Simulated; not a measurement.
# The substitutional impurity Sb_S in FeAsS (P2_1/c) at charge −1, part 2 of 2

Wanted: the geometry of Sb_S at charge −1 in FeAsS (P2_1/c), and the states that it brings. We take a cell of 24 host atoms with 1 S taken out and 1 Sb put in.

Plane-wave PAW DFT, LDA; relaxation and single points of a defect supercell at fixed charge in a uniform background.

So far: Starting point; Relaxation, LDA.

### 2. Relaxation, LDA (continued)

Level of this step: plane-wave PAW DFT, LDA; relaxation of all atoms of a defect supercell at fixed charge in a uniform background; PAW set soft_1.

The steps of the relaxation:

```csv
step,energy less that of the first step (eV),largest force component (eV/Å)
1,0.0000,6.5403
2,-1.7634,0.7201
3,-1.9046,0.2984
4,-1.9248,0.1124
5,-1.9280,0.0200
6,-1.9281,0.0053
```

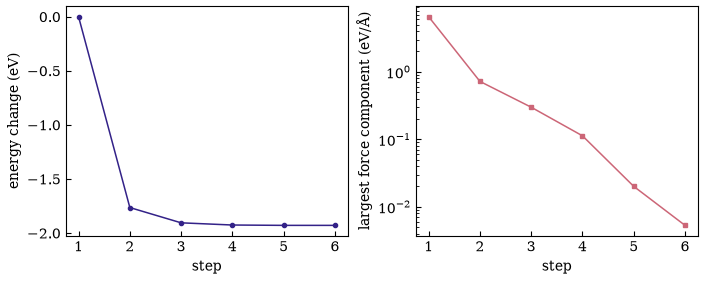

Energy and largest force along the relaxation.

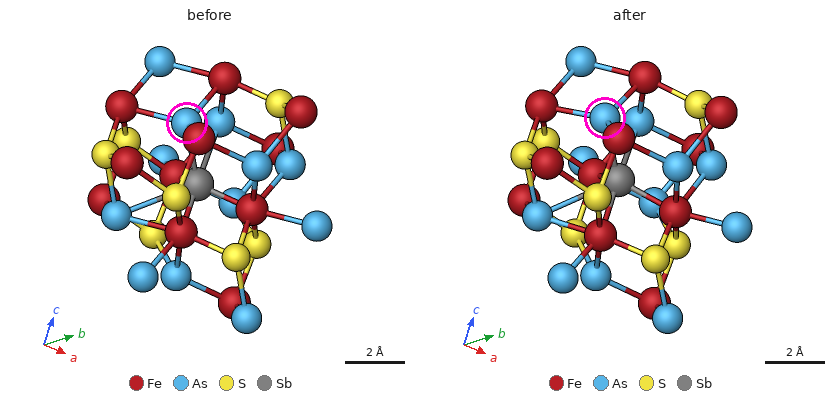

Before and after: the atoms that start within 5 Å of the centre. As11, which moves most, is ringed if it is among them.

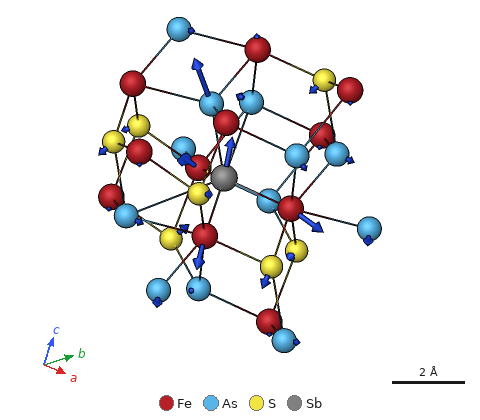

Displacements in the relaxation from the typed sites near the centre, exaggerated, the mean shift taken out; the longest in the cell stands for 0.20 Å.

The atoms that moved most (Å, from the sites as typed, ahead of the random displacement, the mean shift of all atoms taken out):

```csv
atom,dx,dy,dz,length
As11,0.112,0.125,-0.116,0.204
Fe1,0.055,-0.130,-0.055,0.151
Fe8,-0.055,0.038,0.124,0.141
Sb24,0.131,0.038,-0.014,0.137
Fe6,-0.124,0.029,0.003,0.128
S18,-0.069,-0.002,-0.008,0.069
S21,0.056,-0.002,0.037,0.067
As12,-0.032,-0.043,0.011,0.055
```

The relaxed structure:

```xyz
24
Lattice="-2.1057 5.5442 5.2296 3.5086 0.0000 5.2021 5.6143 5.5442 -0.0275" Properties=species:S:1:pos:R:3 pbc="T T T"
Fe    4.3294    2.6838    6.1988
Fe    4.2786    8.3610    6.2452
Fe    2.7297    2.7103    4.1463
Fe    2.7324    8.2482    4.1510
Fe    3.8267    5.5889    1.5211
Fe    1.5732    5.6152    6.7622
Fe    5.3315    5.4875    3.6307
Fe    3.1664    5.5204    8.9931
As    2.8615    3.4793    1.8895
As    6.3482    9.0551    7.1148
As    5.3400    6.3958    5.7430
As   -0.4179    6.2275    5.8972
As    7.4191    4.7901    4.5433
As    1.7922    4.7926    4.5820
As    0.6749    2.0275    3.2670
As    4.1528    7.5620    8.5003
S     3.2991    6.2733    3.4886
S     1.1669    6.2746    8.7364
S     4.7174    3.4940    4.2362
S     4.7021    9.0773    4.2531
S     2.3440    2.0173    6.1667
S     2.3005    7.5439    6.1591
S     5.8182    4.7646    1.6871
Sb    3.8145    4.8297    6.8700
```

The largest force component ends at 0.0053 eV/Å, within the tolerance of 0.02 eV/Å. The energy fell by 1.93 eV, counted from the randomly displaced start.

Neighbours of Sb24 at the end:

```csv
atom,distance (Å)
Fe1,2.307
Fe8,2.325
Fe6,2.377
As11,2.460
As9,2.899
As14,3.054
S19,3.088
S20,3.161
S22,3.188
As16,3.200
```

### 3. Levels and charges at this geometry

Defect states can disperse in a cell of this size, so the energy is taken again at a 2×2×2 shifted mesh, on the relaxed structure. This run also reports how far each state near the gap is spread.

The sampling is now a 2×2×2 shifted mesh.

The input, qm1.point/input.yaml:

```yaml
crystal:
  checkpoint: "../qm1.relax.run"
  host: checkpoint
total_charge: -1
basis:
  ecutwfc: 420
  xc_grid: 2
hamiltonian:
  xc: lda
  pseudopotentials: { kind: paw, paw: { folder: soft_1 }, xc_functional: pbe }
kpoints:
  mp_grid: { grid: [2, 2, 2], shift: [0.5, 0.5, 0.5] }
scf:
  occupations: { method: fermi_dirac, width: 0.01 }
  max_iter: 60
output:
  forces: true
  eigenvalues: true
  charged_corrections:
    epsilon: [[21.97, 0.0, -0.06], [0.0, 24.24, 0.0], [-0.06, 0.0, 22.15]]
    static_epsilon: [[32.93, 0.0, -0.44], [0.0, 35.91, 0.0], [-0.44, 0.0, 34.34]]
    defect_position: [0.518712, 0.804266, 0.347379]
  eigenstates: { localisation: true }
  populations: true
  band_densities: [{ bands: [v1, v1] }, { bands: [c1, c1] }]
  write_density: true
  write_potential: true
  volumetric_format: npy
checkpoint:
  write: "../qm1.point.run"
  compress: false
  write_wavefunctions: false
  write_every: 100000
```

Command:

```
$ dft run input.yaml --threads 4 --pin off --max-ram 15073MiB --backend cpu --events-out ev --progress --plain --runs-dir out
```

Numbers of over 12 decimals in the logs are rounded to 6 here.

Log:

```text
[...]
crystal.checkpoint: the structure is that of <dir>, a `relax` run, at its step 6: its result, under lda at a charge of -1 e; 24 atoms read, 0 with a starting moment; no density is read with it (checkpoint.read); crystal.structure_sha256 for this input is
[...]
Crystal: 24 atoms, lattice volume = 324.920 Å³
Basis set: ecut = 420 eV, 6375 PW (Γ), exchange–correlation on 108×90×108 points (8 copies of the dense FFT grid, shifted against one another)
Bands: 184, of which v1, the nominal top of the filled ones, is band 153 counted from 1 (152 counted from 0)
Symmetry: 1 space group operations
[...]
k-points: 4 of 8 (time reversal used)
[...]
SCF iter   1: F=—  HF=-86001.618524 eV  |F-HF|=—  |Δ(HF+E_count)|=         —  Δρ=2.29e-1  dr2=2.40e2  ethr=3.10e-3  ⟨swp⟩=6.8  Hψ=2911  notcnv=0  defer=1
[...]
SCF iter  12: F=-85970.122349 eV  HF=-85970.122349 eV  |F-HF|=8.85e-9  |Δ(HF+E_count)|=   2.36e-8  Δρ=1.17e-6  dr2=4.20e-9  ethr=3.27e-11  ⟨swp⟩=8.0  Hψ=4908  notcnv=0
SCF 1 converged in 12 iterations: F = -85970.122349 eV  dr2 = 4.20e-9
[...]
SCF converged after 12 iterations
Free energy (F): -85970.122349 eV
[...]
Internal energy: -85970.122349 eV  (E = F + TS)
E sigma→0 (E₀):  -85970.122349 eV
Fermi energy:    15.309560 eV
[...]
--- Forces (eV/Å), atoms counted from 1 ---
  atom   1  Fe     0.10473009     0.00835682    -0.01331996
  atom   2  Fe     0.03654151     0.16979818     0.08830826
  [... 3 atoms left out ...]
  atom   6  Fe     0.10777547     0.06121790     0.19339939
  [... 1 atom left out ...]
  atom   8  Fe    -0.11932950    -0.05127040    -0.00154801
  atom   9  As     0.10420875    -0.12518345     0.30260304
  [... 1 atom left out ...]
  atom  11  As     0.25551003     0.10025754     0.19694401
  [... 2 atoms left out ...]
  atom  14  As    -0.21966046    -0.04861549    -0.25295037
  [... 4 atoms left out ...]
  atom  19  S      0.16147615    -0.02094155     0.37353780
  atom  20  S      0.11495288    -0.00812292     0.34432974
  [... 1 atom left out ...]
  atom  22  S     -0.14563280     0.00949100    -0.34797750
  [... 1 atom left out ...]
  atom  24  Sb    -0.48361545    -0.03622100    -0.10763072
  max |Σ_I F_I| component: 6.23e-6 eV/Å
[...]
F Makov-Payne    = n/a  (the rows are of the electrons' constant alone; dft place-levels tells what screens the charge)
[...]
--- Band table (eV) ---
[...]
[... further k-points left out ...]
--- Löwdin populations: 24 sites ---
  site symbol       q [e]
     0     Fe     15.7892
     1     Fe     15.7359
  [... 3 atoms left out ...]
     5     Fe     15.7948
  [... 1 atom left out ...]
     7     Fe     15.7962
     8     As     15.0889
  [... 1 atom left out ...]
    10     As     15.1848
  [... 2 atoms left out ...]
    13     As     15.0889
  [... 4 atoms left out ...]
    18      S      5.9723
    19      S      5.9722
  [... 1 atom left out ...]
    21      S      5.9713
  [... 1 atom left out ...]
    23     Sb     14.7574
  spilling = 0.008724 (of n_electrons = 306.000000)
--- Band densities, each state counted as filled ---
  window                                       electrons  max residual (eV)  cut levels
  bands: [v1, v1]                               2.000000             2.4e-9           0
  bands: [c1, c1]                               2.000000             4.7e-4           0
```

The job ended after 36 s (4 threads of Arm Neoverse N1, shared host; peak memory 1.4 GiB; 2.3 min of CPU time).

Under LDA at a 2×2×2 shifted mesh the largest force component on this structure is 0.52 eV/Å, so it isn't at rest in these settings.

From eigenstates.tsv, first k-point; energies on the run's zero. The participation number counts the atoms that a state is spread over, of 24; bands count from 0.

```csv
spin,band,energy (eV),occupation,participation,largest share on,share
both,147,14.275,2.00,11.1,Fe3,0.17
both,148,14.414,2.00,11.8,Fe5,0.14
both,149,14.495,2.00,9.6,Fe5,0.19
both,150,14.566,2.00,12.2,Fe6,0.13
both,151,14.616,2.00,11.1,Fe8,0.16
both,152,14.781,2.00,12.8,Fe1,0.17
both,153,15.661,0.00,11.3,Fe2,0.15
both,154,15.803,0.00,13.9,Fe3,0.11
both,155,15.938,0.00,14.4,Fe5,0.11
both,156,16.000,0.00,13.1,Fe1,0.14
both,157,16.064,0.00,13.9,Fe5,0.14
```

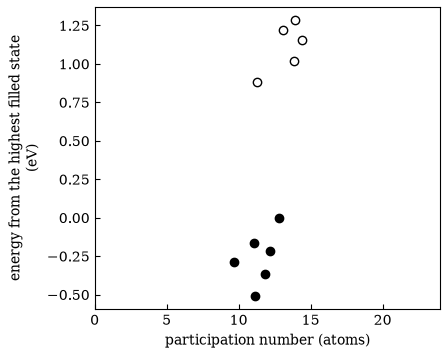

States next to the filling edge at the first k-point: energy against spread. Filled marks are occupied, open marks empty.

Under LDA at the first k-point of a 2×2×2 shifted mesh, the highest filled state is spread over 13 of 24 atoms, and the lowest empty one, 0.88 eV above it, is spread over 11 of 24 atoms.

Valence electrons by atom (Löwdin), nearest atoms first, with the excess over far atoms of the same element, which can also hold differences between inequivalent host sites (the log counts sites from 0):

```csv
atom,distance from the centre (Å),electrons,excess
Sb24,0.14,14.757,-
Fe6,2.26,15.795,0.061
Fe8,2.28,15.796,0.062
Fe1,2.32,15.789,0.056
As11,2.57,15.185,0.122
As14,2.98,15.089,0.026
As9,3.00,15.089,0.026
S20,3.09,5.972,-0.017
```

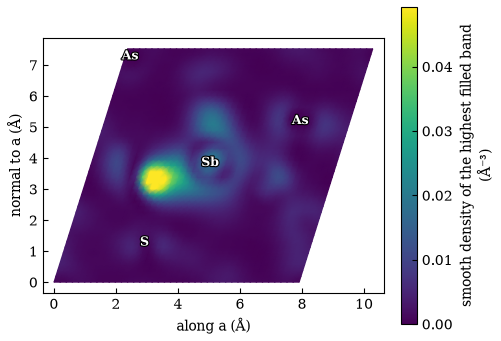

Smooth density of the highest filled band in the ac plane at fractional y = 0.804, through the centre, with atoms of As and S and Sb within 0.45 Å of it.

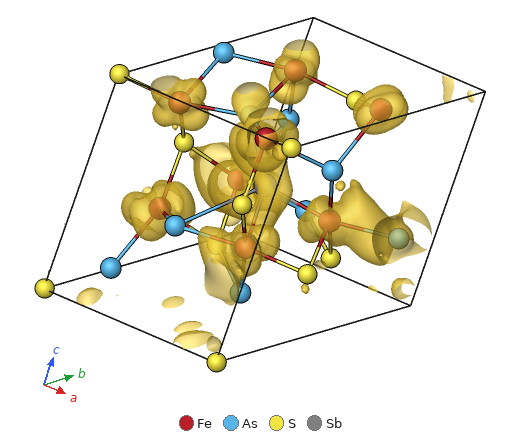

Surface of smooth density of the highest filled band = 0.0087 Å⁻³, which holds about 70 % of the integral of its size. Bonds to atoms that aren't drawn are left out.

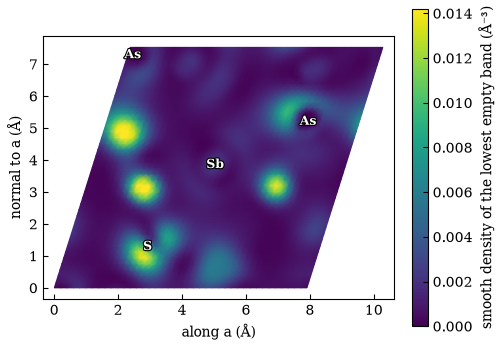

Smooth density of the lowest empty band in the ac plane at fractional y = 0.804, through the centre, with atoms of As and S and Sb within 0.45 Å of it.

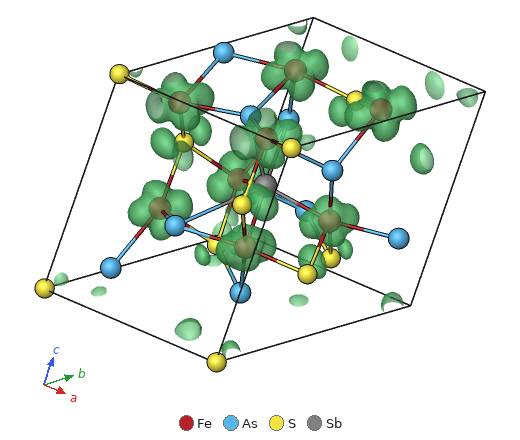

Surface of smooth density of the lowest empty band = 0.014 Å⁻³, which holds about 70 % of the integral of its size. Bonds to atoms that aren't drawn are left out.

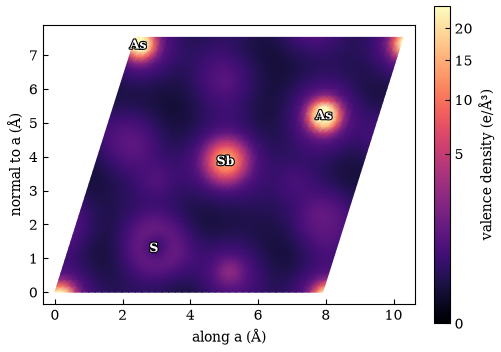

Valence density in the ac plane at fractional y = 0.804, through the centre, with atoms of As and S and Sb within 0.45 Å of it. It is the smooth field of the valence electrons, not physical close to the nuclei. The colour scale is stretched toward low values.

### 4. A series in cutoff

qm1.s0/input.yaml, as its differences from qm1.point/input.yaml of step 3:

```diff
@@ -5,3 +5,3 @@
 basis:
-  ecutwfc: 420
+  ecutwfc: 200
   xc_grid: 2
@@ -22,10 +22,4 @@
     defect_position: [0.518712, 0.804266, 0.347379]
-  eigenstates: { localisation: true }
-  populations: true
-  band_densities: [{ bands: [v1, v1] }, { bands: [c1, c1] }]
-  write_density: true
-  write_potential: true
-  volumetric_format: npy
 checkpoint:
-  write: "../qm1.point.run"
+  write: "../qm1.s0.run"
   compress: false
```

Single points on the same structure, on Arm Neoverse N1, shared host:

```csv
setting,threads,energy less the last (eV),largest force (eV/Å),SCF cycles,time,peak memory (GiB)
200,4,148.6926,1.269,11,11 s,0.72
300,4,3.4550,0.495,11,18 s,0.96
520,4,0.0152,0.516,12,40 s,1.7
600,4,0.0080,0.516,12,45 s,2.0
700,4,0.0016,0.516,12,57 s,2.4
800,4,0.0000,0.516,11,66 s,2.9
```

From the caveats of place-levels on the LDA run of this state at a 2×2×2 shifted mesh, each cut to its opening words:

- charge −1: how wide its charge is, is not read beside other atoms or cores, and a band state would take no correction
- charge −1: its alignment with the host at atomic sites is doubtful: the mean over the far sites moves by -0.1066 eV from their farther parts to their nearer, more than [...]
- charge −1: its displacements don't fall off away from the defect: farther atoms stand 0.029 Å off the host's places

### 5. Summary of results

```json
{
  "charge": "−1",
  "total moment": "none, the run has no spin polarisation",
  "energy gained in the first finished relaxation of this state as set up": "1.93 eV, from the randomly displaced start",
  "largest displacement from the ideal sites": "0.20 Å",
  "neighbours of Sb24": "Fe 2.31, Fe 2.32, Fe 2.38, As 2.46, As 2.90, As 3.05, S 3.09 Å",
  "move of Sb24 off its site": "0.14 Å",
  "highest filled state at the first k-point": "spread over 13 of 24 atoms",
  "lowest empty state at the first k-point": "0.88 eV above it, spread over 11 of 24 atoms"
}
```

In words: At charge −1 the cell relaxes by 1.93 eV from its start (a figure that depends in part on that start) in its first finished relaxation; after the last one (LDA) atoms stand up to 0.20 Å from the ideal sites; at the first k-point the highest filled state is spread over 13 of 24 atoms and the lowest empty one lies 0.88 eV above it. place-levels (LDA) holds charge −1 at 0 μB (lowest) and 2 μB (0.59 eV over the lowest), and puts (0/−1) at 0.12 eV above the valence top, with a gap of 0.79 eV. The energy fell by 1.928 eV from the randomly displaced start; against the sites as typed, As11 ends farthest off, by 0.20 Å, once the mean shift is taken out. Against a neutral run at the same places, place-levels reads the difference in charge as wide (3.16 Å where it is widest against the cell, wide from 1.24 Å); the carrier so read can be that of either run. What this leaves open: the images are only 6.3 Å apart; LDA makes the gap too small and tends to spread out bound carriers; spin–orbit coupling, which can matter with heavy atoms, is left out; force components of up to 0.52 eV/Å remain in a run at the final settings.

[Logs are printed without paths, hosts, clocks, repeated set-up lines and the standing remarks that a program may print on its own settings, such as how far it seeks lower states.]

[Hosts, paths, dates, database ids (printed as entryN), source tags and the programs' standing remarks are cut or masked in the printed files.]

[A defect's name tells the site on which it was built; relaxed atoms can leave that site.]

[For some hosts the program warned that the k-mesh of the response run may be too coarse for force constants and the static dielectric constant; such warnings are not shown here.]
